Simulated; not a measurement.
C7B (charge +1): single-point calculation

- system: C7B, charge +1, multiplicity 3
- method: UHF/def2-TZVP

The geometry comes from this level: PBE-D4/def2-SVP.

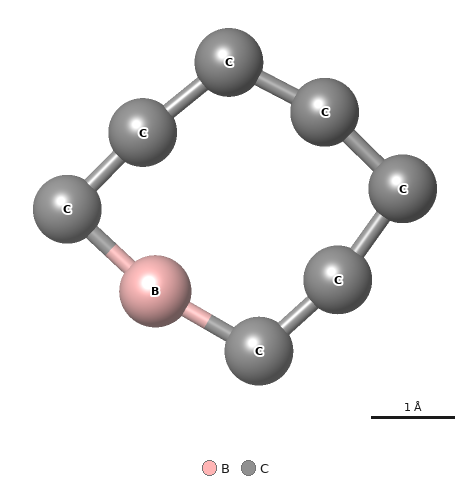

Fig. 1: The structure as given in the input (ball-and-stick view, seen on its broad side).

Input
```yaml
crystal:
  periodic: [false, false, false]
  atoms:
    - {symbol: B, position_ang: [1.033361, 0.382571, -0.993030]}
    - {symbol: C, position_ang: [-1.245827, 0.870633, 1.282661]}
    - {symbol: C, position_ang: [1.272205, -1.022553, -1.318569]}
    - {symbol: C, position_ang: [-0.337919, 1.408609, 0.423351]}
    - {symbol: C, position_ang: [-0.602271, -1.532707, 0.494652]}
    - {symbol: C, position_ang: [-1.052542, -0.414250, 1.009741]}
    - {symbol: C, position_ang: [0.358158, -1.345941, -0.439108]}
    - {symbol: C, position_ang: [0.574834, 1.653627, -0.459708]}
basis:
  gaussian: {orbitals: def2-TZVP, initial_orbitals: start.molden}
total_charge: 1
magnetization: {spin_polarized: true, initial_magnetization: 2}
hamiltonian: {xc: hf}
scf: {omitted_lower_state_checks: [starts]}
output: {orbitals: {seedname: orbitals}}
```

Run on 4 threads of Arm Neoverse V2, 23 GiB of memory available, shared host.

Launched with:
```bash
dft run in.yaml --threads 4 --pin off --events-out ev --progress --plain --max-ram 4787MiB
```

The program's output
```
Functional definition: HF
  name "HF"
  cite "Fock, Z. Phys. 61, 126 (1930) doi:10.1007/BF01340294"
  parent pbe
  exchange = exact_x
  correlation = 0
these checks for a lower state are left out or cut short: starts
1856 factors; their error is unknown
mean field evaluation 1: about -7867.6616 eV, gradient 2.0e1 eV
mean field evaluation 2: about -7869.6419 eV, gradient 2.8e0 eV
mean field evaluation 4: about -7869.9755 eV, gradient 2.6e-2 eV
mean field evaluation 8: about -7870.1526 eV, gradient 1.9e-5 eV
mean field -7870.15257238 eV, -289.2227724538 hartree, gradient 1.3e-5 eV, S^2 3.521815; 0 other end points of the search recorded, 0 dependent functions left out
reference -7870.15257238 eV, -289.2227724538 hartree; 24, 22 occupied and 224, 226 virtual orbitals, 1856 factors
Total energy: -7870.15257238 eV, -289.2227724538 hartree
Checks for a lower state left out: starts
```

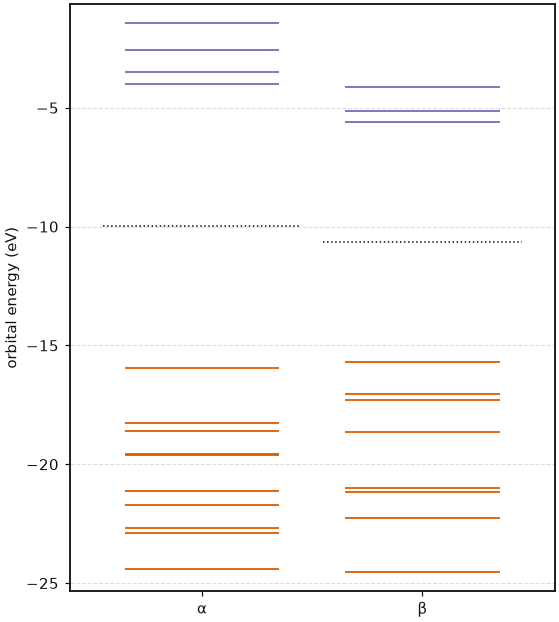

Fig. 2: Orbital energies near the frontier for α and β spins; the dotted line parts filled from empty levels, and levels within 0.02 eV of each other stand side by side. α: highest filled −15.94 eV, lowest empty −3.99 eV, 11.95 eV apart; β: highest filled −15.68 eV, lowest empty −5.60 eV, 10.08 eV apart.

Results in brief

- outcome: converged
- total energy: −7870.1526 eV
- ⟨S²⟩: 3.522
- SCF solution under orbital rotations: stable
- HOMO (either spin): −15.68 eV
- LUMO (either spin): −5.60 eV
- wall time: 9.5 s (CPU time 36 s)
- peak memory: 1.1 GiB

Notes

⟨S²⟩ is 3.52 against 2.00 for a pure state: the solution is spin-contaminated.
